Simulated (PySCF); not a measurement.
Run report: BN, polarizability calculation

The run: polarizability calculation of BN (boron nitride), multiplicity 3. Method and program: BP86/aug-pc-2, UKS (PySCF 2.14.0).

The geometry comes from this level: GFN2-xTB.

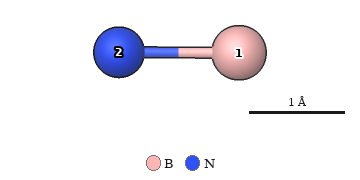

Figure 1. The input geometry (ball-and-stick view, seen on its broad side; atoms are numbered from 1 in the order of the input). Bond lengths as drawn: B–N 1.27 Å.

Summary

| quantity | value |
| --- | --- |
| outcome | converged |
| total energy | −79.434715 hartree |
| basis functions | 92 |
| ⟨S²⟩ | 2.004 |
| dipole moment | 1.89 D |
| hardware | 1 thread of Arm Neoverse V2, 24 GiB of memory available, shared host |
| wall time | 39 s |
| peak memory | 0.48 GiB |

Remarks

Also noted for this run: the logged alpha LUMO, the gap or both are in doubt.

Input file (job.py)
```python
import numpy
from pyscf import gto, dft
from pyscf.prop.polarizability import uks

mol = gto.M(
    atom='''
B      0.000000     0.000000     0.000000
N      0.000000     0.000000     2.396985
''',
    charge=0,
    unit='bohr',
    max_memory=1860,
    verbose=4,
    spin=2,
    basis='aug-pc-2',
)

calc0 = dft.UKS(mol)
calc0.xc = 'bp86'
calc0.grids.level = 4
calc0.conv_tol = 1e-10
calc0.kernel()
if not calc0.converged:
    calc0 = calc0.newton().run(calc0.mo_coeff, calc0.mo_occ)

energy = calc0.e_tot
print(f'total energy: {energy:.8f} hartree')
pol = uks.Polarizability(calc0)
alpha = pol.polarizability()
print('isotropic polarizability %.4f bohr^3' % (numpy.trace(alpha) / 3))
alpha_w = pol.polarizability_with_freq(freq=0.0774)
```

Run as:
```bash
OMP_NUM_THREADS=1 python job.py
```

Output
```
PySCF version 2.14.0

[INPUT] num. atoms = 2
[INPUT] num. electrons = 12
[INPUT] charge = 0
[INPUT] spin (= nelec alpha-beta = 2S) = 2
[INPUT] symmetry False subgroup None
[INPUT] Mole.unit = bohr
[INPUT] Symbol           X                Y                Z      unit          X                Y                Z       unit  Magmom
[INPUT]  1 B      0.000000000000   0.000000000000   0.000000000000 AA    0.000000000000   0.000000000000   0.000000000000 Bohr   0.0
[INPUT]  2 N      0.000000000000   0.000000000000   1.268429836917 AA    0.000000000000   0.000000000000   2.396985000000 Bohr   0.0

nuclear repulsion = 14.6016766896747
number of shells = 8
number of NR pGTOs = 122
number of NR cGTOs = 92
basis = aug-pc-2
ecp = {}

******** <class 'pyscf.dft.uks.UKS'> ********
method = UKS
initial guess = minao
damping factor = 0
level_shift factor = 0
DIIS = <class 'pyscf.scf.diis.CDIIS'>
diis_start_cycle = 1
diis_space = 8
diis_damp = 0
SCF conv_tol = 1e-10
SCF conv_tol_grad = None
SCF max_cycles = 50
direct_scf = True
direct_scf_tol = 1e-13
number electrons alpha = 7  beta = 5
XC library pyscf.dft.libxc version 7.0.0
    S. Lehtola, C. Steigemann, M. J.T. Oliveira, and M. A.L. Marques.,  SoftwareX 7, 1–5 (2018)
XC functionals = bp86
    A. D. Becke.,  Phys. Rev. A 38, 3098 (1988)
    J. P. Perdew.,  Phys. Rev. B 33, 8822 (1986)
radial grids:
    Treutler-Ahlrichs [JCP 102, 346 (1995); DOI:10.1063/1.469408] (M4) radial grids

becke partition: Becke, JCP 88, 2547 (1988); DOI:10.1063/1.454033
pruning grids: <function nwchem_prune>
grids dens level: 4
symmetrized grids: False
atomic radii adjust function: <function treutler_atomic_radii_adjust>
small_rho_cutoff = 0
Set gradient conv threshold to 1e-05
tot grids = 55984
init E= -79.5595269851801
  alpha nocc = 7  HOMO = -0.237554913510442  LUMO = -0.0368809425133672

WARN: beta  nocc = 5  HOMO -0.33054748312852 >= LUMO -0.330547483128513

WARN: HOMO -0.237554913510442 >= LUMO -0.330547483128513

cycle= 1 E= -79.4027410163735  delta_E= 0.157  |g|= 0.234  |ddm|= 1.01
  alpha nocc = 7  HOMO = -0.229748300312112  LUMO = -0.00146922287152046
  beta  nocc = 5  HOMO = -0.232909236632617  LUMO = -0.215422788746036
  HOMO = -0.229748300312  LUMO = -0.215422788746  gap/eV = 0.38982
cycle= 2 E= -78.9335358644057  delta_E= 0.469  |g|= 0.919  |ddm|= 0.783
  alpha nocc = 7  HOMO = -0.28178892094431  LUMO = -0.0150561740948379
  beta  nocc = 5  HOMO = -0.281636110634553  LUMO = -0.261463742569411
  HOMO = -0.281636110635  LUMO = -0.261463742569  gap/eV = 0.54892
cycle= 3 E= -79.4338115328747  delta_E= -0.5  |g|= 0.0396  |ddm|= 0.662
  alpha nocc = 7  HOMO = -0.289268615127813  LUMO = -0.0194468241890231
  beta  nocc = 5  HOMO = -0.287787614875111  LUMO = -0.263079677572733
  HOMO = -0.287787614875  LUMO = -0.263079677573  gap/eV = 0.67234
cycle= 4 E= -79.4346325945967  delta_E= -0.000821  |g|= 0.0119  |ddm|= 0.0476
  alpha nocc = 7  HOMO = -0.285679129168464  LUMO = -0.0167489725563001
  beta  nocc = 5  HOMO = -0.283633366151424  LUMO = -0.258130288949719
  HOMO = -0.283633366151  LUMO = -0.25813028895  gap/eV = 0.69397
cycle= 5 E= -79.4347119839602  delta_E= -7.94e-05  |g|= 0.00173  |ddm|= 0.0196
  alpha nocc = 7  HOMO = -0.286361400407074  LUMO = -0.0171677675287949
  beta  nocc = 5  HOMO = -0.284298520251642  LUMO = -0.258781221934758
  HOMO = -0.284298520252  LUMO = -0.258781221935  gap/eV = 0.69436
cycle= 6 E= -79.4347143284329  delta_E= -2.34e-06  |g|= 0.000545  |ddm|= 0.00329
  alpha nocc = 7  HOMO = -0.286234201222534  LUMO = -0.0170525860542607
  beta  nocc = 5  HOMO = -0.284182431774838  LUMO = -0.258650781932708
  HOMO = -0.284182431775  LUMO = -0.258650781933  gap/eV = 0.69475
cycle= 7 E= -79.4347145645724  delta_E= -2.36e-07  |g|= 0.000218  |ddm|= 0.000628
  alpha nocc = 7  HOMO = -0.286254264469045  LUMO = -0.0170403985864969
  beta  nocc = 5  HOMO = -0.284168107856699  LUMO = -0.258634969007959
  HOMO = -0.284168107857  LUMO = -0.258634969008  gap/eV = 0.69479
cycle= 8 E= -79.4347146132488  delta_E= -4.87e-08  |g|= 3.14e-05  |ddm|= 0.000357
  alpha nocc = 7  HOMO = -0.286250846564156  LUMO = -0.017034729056018
  beta  nocc = 5  HOMO = -0.28417154512872  LUMO = -0.258639270811338
  HOMO = -0.284171545129  LUMO = -0.258639270811  gap/eV = 0.69477
cycle= 9 E= -79.4347146152408  delta_E= -1.99e-09  |g|= 8.99e-06  |ddm|= 8.16e-05
  alpha nocc = 7  HOMO = -0.286250541407231  LUMO = -0.0170338385177846
  beta  nocc = 5  HOMO = -0.284173111503502  LUMO = -0.258639956119046
  HOMO = -0.284173111504  LUMO = -0.258639956119  gap/eV = 0.69479
cycle= 10 E= -79.4347146153316  delta_E= -9.08e-11  |g|= 1.75e-06  |ddm|= 1.52e-05
  alpha nocc = 7  HOMO = -0.286250531831346  LUMO = -0.0170335937156434
  beta  nocc = 5  HOMO = -0.284172790746958  LUMO = -0.258639413609956
  HOMO = -0.284172790747  LUMO = -0.25863941361  gap/eV = 0.69480
```

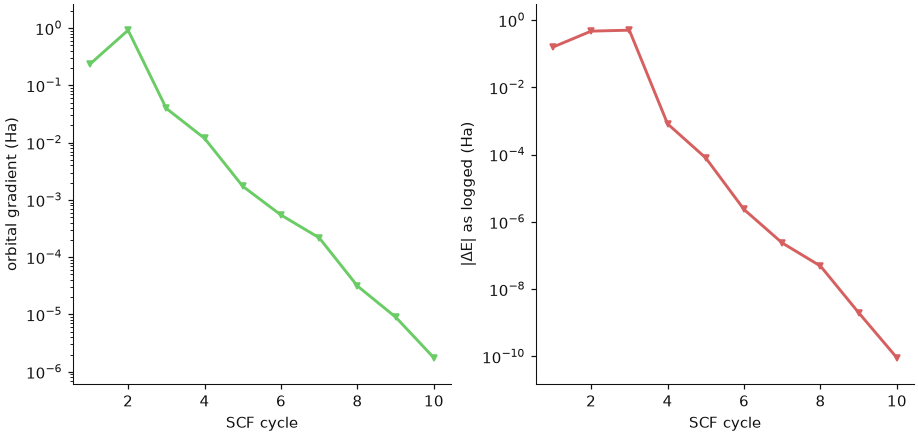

Figure 2. Convergence of the self-consistent field: orbital gradient and size of the energy change against the SCF cycle. The residual comes down, with one marked jump up, by a factor of about 4, at step 2.

```
Extra cycle  E= -79.4347146153302  delta_E= 1.46e-12  |g|= 3.51e-06  |ddm|= 4.91e-06
converged SCF energy = -79.4347146153302  <S^2> = 2.0037492  2S+1 = 3.0024984
total energy: -79.43471462 hartree
Isotropic polarizability 22.594395644
Polarizability anisotropy 9.45995390138
isotropic polarizability 22.5944 bohr^3
```
